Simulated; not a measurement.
# KCo₂S₂: which moments are parallel?

KCo₂S₂ (space group I4/mmm, No. 139). Collinear spins, PBEsol+U. Red arrows stand for moments up, blue ones for moments down; the arrows' direction in space is only a way to draw them. Other atoms are drawn small. Thin lines mark a cell that repeats in the calculation.

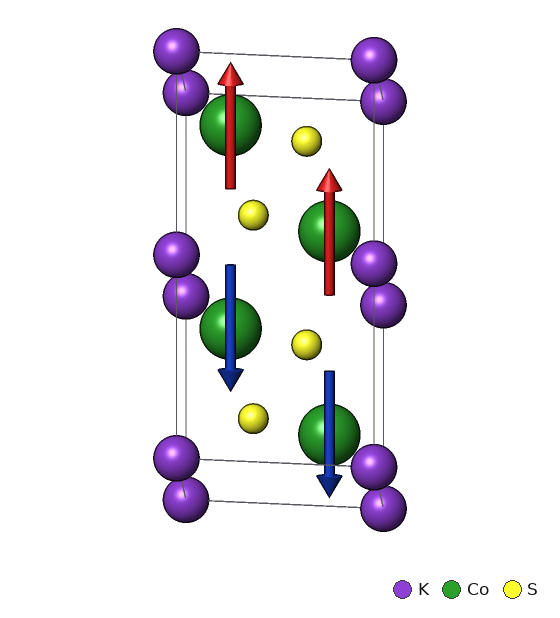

The Co atoms carry 1.88 to 2.13 μB each, as the program attributes them to the atoms. Counted once each, as many moments point up as down, so the order is antiferromagnetic. Seen from any one Co atom, of the 4 Co at 2.60 Å, 2 are parallel and 2 antiparallel; of the 4 Co at 3.67 Å, 2 are parallel and 2 antiparallel; all four Co at 5.19 Å are antiparallel. One run doesn't tell whether another order has a lower energy.

The run (SCF, PBEsol+U, spin-polarised, KCo2S2, 10 atoms, k-mesh 10×5×10, cutoff 420 eV) took 98 s on 4 threads of Intel Xeon Platinum 8488C (Sapphire Rapids), shared host.
